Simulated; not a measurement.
**Charge state 0 of V_F in KAsF6 (R-3)**

One charge state (0) of a vacancy in KAsF6 (R-3), run in a cell of 64 host atoms with 1 F taken out.

Calculated with an electronic-structure code; plane-wave PAW DFT, PBEsol; relaxation and single points of a defect supercell.

## (1) The starting structure

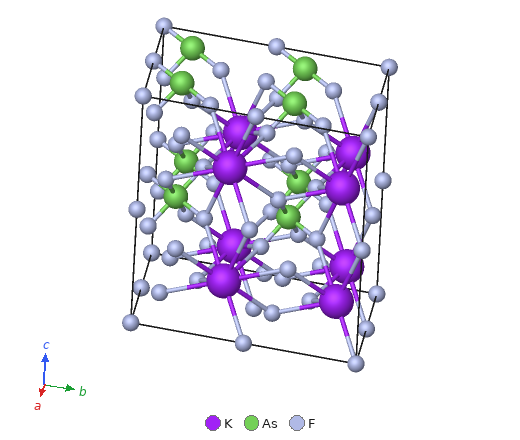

The starting structure, seen slightly off an axis (potassium purple, arsenic green, fluorine light blue). Bonds to atoms that aren't drawn are left out. Some periodic images of atoms are drawn too.

The cell holds 63 atoms: 8 K, 8 As and 47 F. Its edges and angles: a = 9.871 Å, b = 9.871 Å, c = 9.871 Å, α = 98.2°, β = 98.2°, γ = 98.2°. It derives from KAsF6 (space group R-3). Nearest the centre at fractional (0.388, 0.361, 0.538): As57 at 1.75 Å, F36 at 2.46 Å, F22 at 2.46 Å, F42 at 2.50 Å, F31 at 2.50 Å, K9 at 2.91 Å, F15 at 2.93 Å, F11 at 2.93 Å.

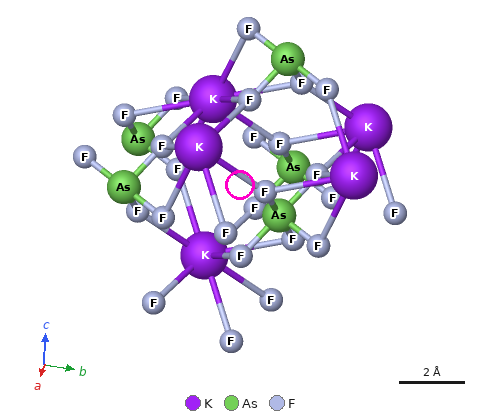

The atoms within 5 Å of the centre. A ring marks the centre wherever it is empty.

Coordinates:

```xyz
63
Lattice="7.4595 4.3068 4.8216 -7.4595 4.3068 4.8216 0.0000 -8.6135 4.8216" Properties=species:S:1:pos:R:3 pbc="T T T"
K     0.0000    0.0000    3.6162
As    0.0000    0.0000    0.0000
F    -2.4125    1.6239    3.4377
F    -0.2001   -2.9012    3.4377
F    -2.6126   -1.2774    3.7947
F     0.2001    2.9012    3.7947
F     2.4125   -1.6239    3.7947
F     2.6126    1.2774    3.4377
K     0.0000   -4.3068    6.0271
As    0.0000   -4.3068    2.4108
F    -2.4125   -2.6829    5.8485
F    -0.2001   -7.2080    5.8485
F    -2.6126   -5.5841    6.2056
F     2.4125   -5.9306    6.2056
F     2.6126   -3.0294    5.8485
K    -3.7298    2.1534    6.0271
As   -3.7298    2.1534    2.4108
F    -6.1423    3.7773    5.8485
F    -3.9298   -0.7478    5.8485
F    -6.3423    0.8760    6.2056
F    -3.5297    5.0546    6.2056
F    -1.3173    0.5295    6.2056
F    -1.1172    3.4307    5.8485
K    -3.7298   -2.1534    8.4379
As   -3.7298   -2.1534    4.8216
F    -6.1423   -0.5295    8.2594
F    -3.9298   -5.0546    8.2594
F    -6.3423   -3.4307    8.6164
F    -3.5297    0.7478    8.6164
F    -1.3173   -3.7773    8.6164
F    -1.1172   -0.8760    8.2594
K     3.7298    2.1534    6.0271
As    3.7298    2.1534    2.4108
F     1.3173    3.7773    5.8485
F     3.5297   -0.7478    5.8485
F     1.1172    0.8760    6.2056
F     3.9298    5.0546    6.2056
F     6.1423    0.5295    6.2056
F     6.3423    3.4307    5.8485
K     3.7298   -2.1534    8.4379
As    3.7298   -2.1534    4.8216
F     1.3173   -0.5295    8.2594
F     3.5297   -5.0546    8.2594
F     1.1172   -3.4307    8.6164
F     3.9298    0.7478    8.6164
F     6.1423   -3.7773    8.6164
F     6.3423   -0.8760    8.2594
K     0.0000    4.3068    8.4379
As    0.0000    4.3068    4.8216
F    -2.4125    5.9306    8.2594
F    -0.2001    1.4055    8.2594
F    -2.6126    3.0294    8.6164
F     0.2001    7.2080    8.6164
F     2.4125    2.6829    8.6164
F     2.6126    5.5841    8.2594
K     0.0000    0.0000   10.8487
As    0.0000    0.0000    7.2325
F    -2.4125    1.6239   10.6702
F    -0.2001   -2.9012   10.6702
F    -2.6126   -1.2774   11.0272
F     0.2001    2.9012   11.0272
F     2.4125   -1.6239   11.0272
F     2.6126    1.2774   10.6702
```

Known beforehand: the electronic dielectric constant, (1.98, 1.98, 2.03), and the static one, (8.00, 8.00, 5.61), from a response run on this crystal (DFPT, PBEsol) at that run's own cell.

The cell's shortest repeat is 9.9 Å.

The run is spin-polarised, with the moment locked to 1 μB.

## (2) Relaxing the atoms, PBEsol

Each atom starts 0.05 Å or so off its site in a random direction. Forces are taken at one point at (¼, ¼, ¼). The electron count is odd, so at least one spin is unpaired; this run locks the moment at 1 μB.

q0_M1.relax/input.yaml reads:

```yaml
crystal:
  lattice:
    - [3.72977323, 2.15338558, 2.41082324]
    - [-3.72977323, 2.15338558, 2.41082324]
    - [0.0, -4.30677116, 2.41082324]
  atoms:
    - { symbol: K, position: [0.5, 0.5, 0.5] }
    - { symbol: As, position: [0.0, 0.0, 0.0] }
    - { symbol: F, position: [0.27758829, 0.92441315, 0.22395147] }
    - { symbol: F, position: [0.22395147, 0.27758829, 0.92441315] }
    - { symbol: F, position: [0.07558685, 0.77604853, 0.72241171] }
    - { symbol: F, position: [0.77604853, 0.72241171, 0.07558685] }
    - { symbol: F, position: [0.72241171, 0.07558685, 0.77604853] }
    - { symbol: F, position: [0.92441315, 0.22395147, 0.27758829] }
  supercell: [2, 2, 2]
  defects: [{ vacancy: 13 }]
basis:
  ecutwfc: 420
  xc_grid: 2
hamiltonian:
  xc: pbesol
kpoints:
  mp_grid: { grid: [1, 1, 1], shift: [0.25, 0.25, 0.25] }
magnetization:
  spin_polarized: true
  initial_magnetization: 1
  spin_locking: { lock_magnetization: hard }
scf:
  occupations: { method: fixed }
  max_iter: 60
output:
  forces: true
  charged_corrections: { epsilon: [1.98, 1.98, 2.03], static_epsilon: [8.0, 8.0, 5.61] }
relax:
  f_tol: 0.02
  max_steps: 80
  random_displacement: { amplitude: 0.05, seed: 298 }
checkpoint:
  write: "../q0_M1.relax.run"
  compress: false
  write_wavefunctions: true
  write_every: 100000
```

Started as:

```
$ dft run input.yaml --threads 4 --pin off --max-ram 7536MiB --backend cpu --events-out ev --progress --plain --runs-dir out
```

Numbers of over 12 decimals in the logs are rounded to 6 here.

Log:

```text
[... repeated set-up lines and file paths are left out, and long positions are rounded to six places ...]
Engine: dft, aarch64-unknown-linux-gnu
Pseudopotentials: kind: paw
Pseudopotential: K, paw, valence charge 9, recommended cutoff 420 eV (normal), K.paw
Pseudopotential: As, paw, valence charge 15, recommended cutoff 420 eV (normal), As.paw
Pseudopotential: F, paw, valence charge 7, recommended cutoff 420 eV (normal), F.paw
Functional definition: PBEsol
  exchange = pbesol_x
  correlation = pbesol_c
Crystal: 63 atoms, lattice volume = 929.417 Å³
Basis set: ecut = 420 eV, 18215 PW (Γ), exchange–correlation on 144×144×144 points (8 copies of the dense FFT grid, shifted against one another)
Bands: 324, of which v1, the nominal top of the filled ones, is band 261 counted from 1 (260 counted from 0)
Symmetry: 1 space group operations
k-points: 1
Non-local potential: K, projectors of the file, l = 0: 3, l = 1: 2, l = 2: 2
Non-local potential: As, projectors of the file, l = 0: 2, l = 1: 2, l = 2: 3, l = 3: 1
Non-local potential: F, projectors of the file, l = 0: 2, l = 1: 2, l = 2: 1
PAW form: soft (Blöchl's): semilocal exchange-correlation on the pseudo side does not see the compensation charge
PAW frozen core: K, regenerated for the run's functional, and the local potential with it (the file was generated under x = pbe(κ = 0.804, μ = 0.219515), c = pbe(β = 0.066725))
PAW frozen core: As, regenerated for the run's functional, and the local potential with it (the file was generated under x = pbe(κ = 0.804, μ = 0.219515), c = pbe(β = 0.066725))
PAW frozen core: F, regenerated for the run's functional, and the local potential with it (the file was generated under x = pbe(κ = 0.804, μ = 0.219515), c = pbe(β = 0.066725))
PAW one-centre angular grid: K, 110 points (default); XC on 64 Gauss nodes
PAW one-centre angular grid: As, 590 points (default); XC on 64 Gauss nodes
PAW one-centre angular grid: F, 110 points (default); XC on 64 Gauss nodes
Initial density: superposition of atomic densities (chi_scale 0.1, normalization cell, long waves kept (reshape's long-wave potential 0.22 eV rms))
Starting moments: Σ|m| = 1 μB on 63 of 63 sites
Initial wavefunctions: pseudopotential atomic-orbital guess
Functional: x = pbesol(κ = 0.804, μ = 0.123457), c = pbesol(β = 0.046)
SCF iter   1: F=—  HF=-88303.339073 eV  |F-HF|=—  |Δ(HF+E_count)|=         —  Δρ=4.77e-2 (↑4.67e-2 ↓4.77e-2)  dr2=6.24e1  dr2_m=2.99e-1  M=1.000 μB ∫|m|=1.094 μB  β_m=0.30  ethr=3.10e-3  ⟨swp⟩=4.0  Hψ=2320  notcnv=0  defer=118
preconditioner: auto → Resta (q_TF=auto, 2.477 Å⁻¹)  ε∞=3.4  [insulator: Δε(μ)=1.788 eV  Ē_g=16.220 eV  n_scr=230 (ndim 8)  ℏωp=25.1 eV  f_vac=0.123  ε∞_Penn≈3.4]
spin=Collinear: Resta preconditioning applied to the charge; magnetization (m = ρ↑ − ρ↓) channel mixes plain (no charge-response kernel on spin).
SCF iter   2: F=—  HF=-88287.334565 eV  |F-HF|=—  |Δ(HF+E_count)|=    1.60e1  Δρ=2.86e-2 (↑2.79e-2 ↓2.86e-2)  dr2=2.58e1  dr2_m=1.58e-1  M=1.000 μB ∫|m|=1.086 μB  β_m=0.51  ethr=3.10e-3  ⟨swp⟩=3.0  Hψ=1158  notcnv=0  defer=123
SCF iter   3: F=—  HF=-88275.517555 eV  |F-HF|=—  |Δ(HF+E_count)|=    1.18e1  Δρ=8.55e-3 (↑8.34e-3 ↓8.55e-3)  dr2=3.54e0  dr2_m=1.18e-2  M=1.000 μB ∫|m|=1.072 μB  β_m=0.60  ethr=3.10e-3  ⟨swp⟩=3.0  Hψ=1010  notcnv=0  defer=114
SCF iter   4: F=—  HF=-88273.887196 eV  |F-HF|=—  |Δ(HF+E_count)|=    1.63e0  Δρ=3.08e-3 (↑3.04e-3 ↓3.08e-3)  dr2=4.34e-1  dr2_m=2.42e-4  M=1.000 μB ∫|m|=1.069 μB  β_m=0.80  ethr=6.79e-4  ⟨swp⟩=2.5  Hψ=1142  notcnv=0  defer=123
SCF iter   5: F=—  HF=-88273.811930 eV  |F-HF|=—  |Δ(HF+E_count)|=   7.53e-2  Δρ=1.56e-3 (↑1.50e-3 ↓1.56e-3)  dr2=5.98e-2  dr2_m=1.49e-4  M=1.000 μB ∫|m|=1.067 μB  β_m=0.73  ethr=8.34e-5  ⟨swp⟩=3.0  Hψ=995  notcnv=0  defer=123
SCF iter   6: F=—  HF=-88273.803013 eV  |F-HF|=—  |Δ(HF+E_count)|=   8.92e-3  Δρ=5.83e-4 (↑5.48e-4 ↓5.83e-4)  dr2=8.63e-3  dr2_m=2.05e-5  M=1.000 μB ∫|m|=1.067 μB  β_m=0.78  ethr=1.15e-5  ⟨swp⟩=3.0  Hψ=1225  notcnv=0  defer=123
SCF iter   7: F=—  HF=-88273.806559 eV  |F-HF|=—  |Δ(HF+E_count)|=   3.55e-3  Δρ=2.21e-4 (↑2.01e-4 ↓2.21e-4)  dr2=1.16e-3  dr2_m=4.28e-6  M=1.000 μB ∫|m|=1.067 μB  β_m=0.67  ethr=1.66e-6  ⟨swp⟩=2.0  Hψ=1049  notcnv=0  defer=123
SCF iter   8: F=—  HF=-88273.806637 eV  |F-HF|=—  |Δ(HF+E_count)|=   7.85e-5  Δρ=5.06e-5 (↑4.90e-5 ↓5.06e-5)  dr2=9.36e-5  dr2_m=1.56e-7  M=1.000 μB ∫|m|=1.067 μB  β_m=0.82  ethr=2.22e-7  ⟨swp⟩=2.0  Hψ=1058  notcnv=0  defer=123
SCF iter   9: F=—  HF=-88273.806779 eV  |F-HF|=—  |Δ(HF+E_count)|=   1.42e-4  Δρ=4.27e-5 (↑3.80e-5 ↓4.27e-5)  dr2=3.90e-5  dr2_m=1.94e-7  M=1.000 μB ∫|m|=1.067 μB  β_m=0.73  ethr=1.80e-8  ⟨swp⟩=2.0  Hψ=1057  notcnv=0  defer=123
SCF iter  10: F=-88273.806780 eV  HF=-88273.806780 eV  |F-HF|=2.16e-7  |Δ(HF+E_count)|=   1.25e-6  Δρ=1.69e-5 (↑1.58e-5 ↓1.69e-5)  dr2=6.80e-6  dr2_m=2.14e-8  M=1.000 μB ∫|m|=1.067 μB  ethr=1.92e-9  ⟨swp⟩=2.0  Hψ=1982  notcnv=0
SCF 1 converged in 10 iterations: F = -88273.806780 eV  dr2 = 6.80e-6
  greatest PAW one-centre occupation: 1.000 electrons in one spin orbital (limit 2), on the As atom at site 16 (counted from 0), in its partial waves of l = 2
relax step   1: F+E_penalty+E_count = -88273.80677966 eV  Δ(F+E_penalty+E_count) = +0.000e0 eV  max|allowed force component| = 3.429e0 eV/Å  Δτ_max = 0.0000 Å  (10 SCF iters, dr2 threshold 1.00e-5 eV, accepted)
[... the SCF cycles and remarks between the steps are left out from here to the last step ...]
relax step   2: F+E_penalty+E_count = -88274.77620586 eV  Δ(F+E_penalty+E_count) = -9.694e-1 eV  max|allowed force component| = 2.349e0 eV/Å  Δτ_max = 0.1914 Å  (7 SCF iters, dr2 threshold 1.00e-4 eV, accepted)
relax step   3: F+E_penalty+E_count = -88275.17212610 eV  Δ(F+E_penalty+E_count) = -3.959e-1 eV  max|allowed force component| = 4.566e-1 eV/Å  Δτ_max = 0.1514 Å  (7 SCF iters, dr2 threshold 1.00e-4 eV, accepted)
relax step   4: F+E_penalty+E_count = -88275.20968376 eV  Δ(F+E_penalty+E_count) = -3.756e-2 eV  max|allowed force component| = 1.597e-1 eV/Å  Δτ_max = 0.0654 Å  (7 SCF iters, dr2 threshold 1.30e-5 eV, accepted)
relax step   5: F+E_penalty+E_count = -88275.21521839 eV  Δ(F+E_penalty+E_count) = -5.535e-3 eV  max|allowed force component| = 8.554e-2 eV/Å  Δτ_max = 0.0465 Å  (7 SCF iters, dr2 threshold 1.59e-6 eV, accepted)
relax step   6: F+E_penalty+E_count = -88275.22157632 eV  Δ(F+E_penalty+E_count) = -6.358e-3 eV  max|allowed force component| = 2.158e-2 eV/Å  Δτ_max = 0.0522 Å  (7 SCF iters, dr2 threshold 8.95e-7 eV, accepted)
relax step   7: F+E_penalty+E_count = -88275.22303244 eV  Δ(F+E_penalty+E_count) = -1.456e-3 eV  max|allowed force component| = 5.523e-3 eV/Å  Δτ_max = 0.0251 Å  (8 SCF iters, accepted)
SCF iter   1: F=—  HF=-88275.224481 eV  |F-HF|=—  |Δ(HF+E_count)|=         —  Δρ=1.28e-3 (↑1.22e-3 ↓1.28e-3)  dr2=1.12e-2  dr2_m=2.74e-4  M=1.000 μB ∫|m|=1.082 μB  β_m=0.30  ethr=2.83e-5  ⟨swp⟩=5.0  Hψ=1327  notcnv=0  defer=123
SCF iter   2: F=—  HF=-88275.223171 eV  |F-HF|=—  |Δ(HF+E_count)|=   1.31e-3  Δρ=8.71e-4 (↑8.32e-4 ↓8.71e-4)  dr2=4.92e-3  dr2_m=1.42e-4  M=1.000 μB ∫|m|=1.082 μB  β_m=0.59  ethr=2.14e-6  ⟨swp⟩=1.0  Hψ=696  notcnv=0  defer=122
SCF iter   3: F=—  HF=-88275.222664 eV  |F-HF|=—  |Δ(HF+E_count)|=   5.07e-4  Δρ=8.49e-5 (↑8.20e-5 ↓8.49e-5)  dr2=7.13e-5  dr2_m=2.21e-6  M=1.000 μB ∫|m|=1.082 μB  β_m=0.63  ethr=9.45e-7  ⟨swp⟩=2.0  Hψ=1055  notcnv=0  defer=123
SCF iter   4: F=—  HF=-88275.223365 eV  |F-HF|=—  |Δ(HF+E_count)|=   7.01e-4  Δρ=3.02e-5 (↑2.96e-5 ↓3.02e-5)  dr2=1.73e-5  dr2_m=2.12e-7  M=1.000 μB ∫|m|=1.082 μB  β_m=0.66  ethr=1.37e-8  ⟨swp⟩=2.0  Hψ=1047  notcnv=0  defer=112
SCF iter   5: F=—  HF=-88275.223367 eV  |F-HF|=—  |Δ(HF+E_count)|=   2.30e-6  Δρ=7.35e-6 (↑7.07e-6 ↓7.35e-6)  dr2=1.43e-6  dr2_m=4.86e-9  M=1.000 μB ∫|m|=1.082 μB  β_m=0.70  ethr=3.32e-9  ⟨swp⟩=2.0  Hψ=957  notcnv=0  defer=112
SCF iter   6: F=—  HF=-88275.223368 eV  |F-HF|=—  |Δ(HF+E_count)|=   2.07e-7  Δρ=4.18e-6 (↑3.50e-6 ↓4.18e-6)  dr2=3.73e-7  dr2_m=3.43e-9  M=1.000 μB ∫|m|=1.082 μB  β_m=0.64  ethr=2.75e-10  ⟨swp⟩=2.0  Hψ=1039  notcnv=0  defer=112
SCF iter   7: F=-88275.223368 eV  HF=-88275.223368 eV  |F-HF|=2.51e-8  |Δ(HF+E_count)|=  8.88e-10  Δρ=1.26e-6 (↑1.20e-6 ↓1.26e-6)  dr2=4.89e-8  dr2_m=1.29e-10  M=1.000 μB ∫|m|=1.082 μB  ethr=1.92e-11  ⟨swp⟩=4.0  Hψ=1742  notcnv=0
SCF 8 converged in 7 iterations: F = -88275.223368 eV  dr2 = 4.89e-8
relax step   8: F+E_penalty+E_count = -88275.22336773 eV  Δ(F+E_penalty+E_count) = -3.353e-4 eV  max|allowed force component| = 8.878e-3 eV/Å  Δτ_max = 0.0211 Å  (7 SCF iters, accepted)
NSCF: frozen V_eff on 1 k-points
the band table was solved once a step of the walk had ended and its energy, with any forces and stress, was formed, with the checks that follow a solve (2684 applications of the Hamiltonian). They found nothing against the state; [...]
SCF converged after 7 iterations
Stability checked in part: among states of this total moment the steps that led to this state did not find it unstable. No probe was made; neither looks for a lower state of another moment (fixed_total_moment; see scf.lower_state_search)
Magnetization: 1.0000 μB (261.0000 up, 260.0000 down)
Absolute magnetization: 1.0621 μB (∫|ρ↑−ρ↓|, with the PAW one-centre terms)
Spin contamination: 0.0015 ħ² per cell (⟨S²⟩ above its minimum at these occupations)
Per-site moments (μB) at R_I (Å): [(8.464178667128185e-5, 1.163080), (4.039582495668051e-6, 0.721606), (0.000226601, 0.722665), [... 60 left out ...]
Free energy (F): -88275.223368 eV
Harris-Foulkes:  -88275.223368 eV  (|F-HF|=2.51e-8)
Internal energy: -88275.223368 eV  (E = F + TS)
E sigma→0 (E₀):  -88275.223368 eV
Fermi energy:    3.168434 (↑ 3.168434, ↓ 0.532779) eV
--- Per-component energies (eV) ---
  E_band       = -5964.268228
  E_kinetic    = 12537.733297
  E_local      = -58711.650473  (includes V_loc(G=0)·N_el)
  E_nonlocal   = -1706.175882
  E_hartree    = 25094.418671
  E_xc         = -5364.006144
  E_vxc        = -6674.830108  (∫ρ·V_xc dr)
  E_paw        = -29612.300332  (= ΣΔE_a)
  E_vpaw       = -1598.278041  (= ΣTr[D̂ρ^β])
  E_aug_tail   = 0.095427  (compensation charges beyond the density's cutoff)
  E_ewald      = -30523.927247
  E_core_change = 10.589315  (= ΣΔE_core)
  E_smearing   = -0.000000  (= −TS)
  E_closure    = 0.000000  (closes the sum)
  Σ components = -88275.223368   (vs F -88275.223368, Δ=0.00e0)
--- Forces (eV/Å), atoms counted from 1 ---
  atom   1  K     -0.00203268     0.00086515     0.00013323
  atom   2  As    -0.00316067     0.00448314    -0.00281591
  [... 1 atom left out ...]
  atom   4  F      0.00236695     0.00036183    -0.00024188
  [... 4 atoms left out ...]
  atom   9  K     -0.00300662     0.00083712     0.00010096
  [... 1 atom left out ...]
  atom  11  F      0.00162789     0.00028230     0.00099231
  [... 3 atoms left out ...]
  atom  15  F     -0.00033397    -0.00219665     0.00153806
  [... 6 atoms left out ...]
  atom  22  F      0.00056266     0.00106472     0.00091774
  [... 8 atoms left out ...]
  atom  31  F      0.00118991     0.00291433     0.00066316
  [... 4 atoms left out ...]
  atom  36  F     -0.00000186     0.00097228     0.00060345
  [... 5 atoms left out ...]
  atom  42  F     -0.00209970     0.00014611    -0.00071635
  [... 14 atoms left out ...]
  atom  57  As     0.00137330    -0.00116615     0.00287146
  [... 6 atoms left out ...]
  max |Σ_I F_I| component: 7.34e-5 eV/Å
--- Band table (eV) ---
  k-point 0 ↑: bands = ["-34.6857", "-34.6834", "-34.6591", "-34.6582", [... 316 left out ...] "13.2884", "13.3086", "13.3250", "13.3545"]
  k-point 0 ↓: bands = ["-34.6856", "-34.6834", "-34.6590", "-34.6582", [... 316 left out ...] "13.3016", "13.3161", "13.3296", "13.3622"]
--- Relaxed structure (8 steps of the walk, 8 accepted, 0 SCFs on fresh bases) ---
  F+E_penalty+E_count = -88275.22336773 eV   max|allowed force component| = 8.878e-3 eV/Å
  atoms:
    - { symbol: K, position: [0.251385, 0.254295, 0.239304] }
    - { symbol: As, position: [-0.002667, -0.001942, 0.004257] }
    [... 1 atom left out ...]
    - { symbol: F, position: [0.112851, 0.135588, 0.471121] }
    [... 4 atoms left out ...]
    - { symbol: K, position: [0.236703, 0.238829, 0.763820] }
    [... 1 atom left out ...]
    - { symbol: F, position: [0.151996, 0.454056, 0.605243] }
    [... 3 atoms left out ...]
    - { symbol: F, position: [0.458229, 0.132768, 0.629831] }
    [... 6 atoms left out ...]
    - { symbol: F, position: [0.350731, 0.528960, 0.386118] }
    [... 8 atoms left out ...]
    - { symbol: F, position: [0.474431, 0.634742, 0.639298] }
    [... 4 atoms left out ...]
    - { symbol: F, position: [0.529736, 0.370176, 0.362137] }
    [... 5 atoms left out ...]
    - { symbol: F, position: [0.655744, 0.473309, 0.615760] }
    [... 14 atoms left out ...]
    - { symbol: As, position: [0.504670, 0.503986, 0.500411] }
    [... 6 atoms left out ...]
```

The job ended after 3.6 min (4 threads of Arm Neoverse V2, shared host; peak memory 3.3 GiB; 14 min of CPU time).

Relaxation path:

| step | energy less that of the first step (eV) | largest force component (eV/Å) |
| --- | --- | --- |
| 1 | 0.0000 | 3.4292 |
| 2 | -0.9694 | 2.3491 |
| 3 | -1.3653 | 0.4566 |
| 4 | -1.4029 | 0.1597 |
| 5 | -1.4084 | 0.0855 |
| 6 | -1.4148 | 0.0216 |
| 7 | -1.4163 | 0.0055 |
| 8 | -1.4166 | 0.0089 |

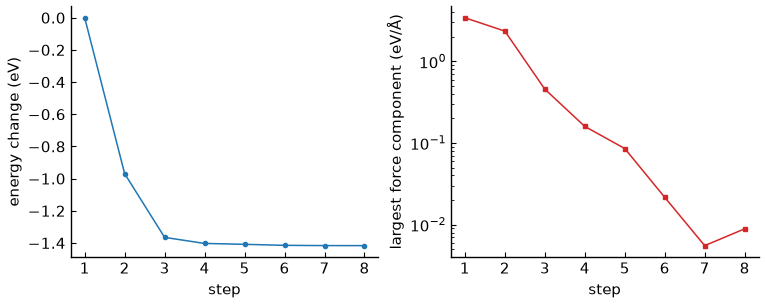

Energy and largest force along the relaxation.

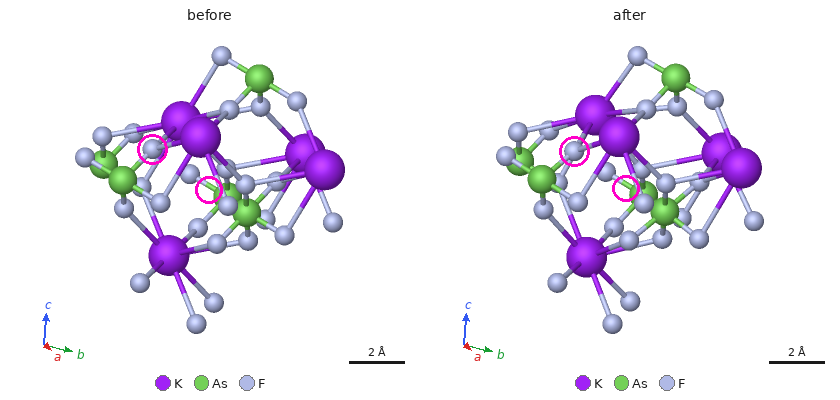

Before and after: the atoms that start within 5 Å of the centre. F15, which moves most, is ringed if it is among them. A ring with no atom in it marks the empty centre.

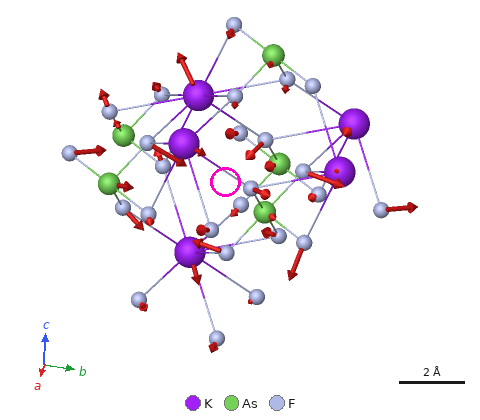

Displacements in the relaxation from the typed sites near the centre, exaggerated, the mean shift taken out; the longest in the cell stands for 0.24 Å. A ring marks the centre wherever it is empty.

The atoms that moved most (Å, from the sites as typed, ahead of the random displacement, the mean shift of all atoms taken out):

| atom | dx | dy | dz | length |
| --- | --- | --- | --- | --- |
| F15 | -0.184 | 0.153 | 0.035 | 0.242 |
| F31 | -0.078 | 0.150 | 0.168 | 0.238 |
| K9 | -0.015 | -0.221 | -0.055 | 0.228 |
| F29 | -0.209 | 0.017 | 0.044 | 0.214 |
| F51 | 0.035 | 0.145 | -0.144 | 0.207 |
| F36 | 0.074 | -0.116 | -0.124 | 0.185 |
| F42 | 0.044 | 0.092 | 0.150 | 0.181 |
| F11 | 0.160 | 0.083 | -0.011 | 0.181 |

The largest force component ends at 0.0089 eV/Å, within the tolerance of 0.02 eV/Å. The energy fell by 1.42 eV, counted from the randomly displaced start.

Neighbours of the ideal centre at the end:

| atom | distance (Å) |
| --- | --- |
| As57 | 1.804 |
| F36 | 2.381 |
| F22 | 2.417 |
| F42 | 2.674 |
| F15 | 2.690 |
| F31 | 2.712 |
| F11 | 2.754 |
| K1 | 3.033 |

(Part 1 of 2 ends here.)

[Logs are printed without paths, hosts, clocks, repeated set-up lines and the standing remarks that a program may print on its own settings, such as how far it seeks lower states.]

[Hosts, paths, dates, database ids (printed as entryN), source tags and the programs' standing remarks are cut or masked in the printed files.]

[A defect's name tells the site on which it was built; relaxed atoms can leave that site.]

[For some hosts the program warned that the k-mesh of the response run may be too coarse for force constants and the static dielectric constant; such warnings are not shown here.]
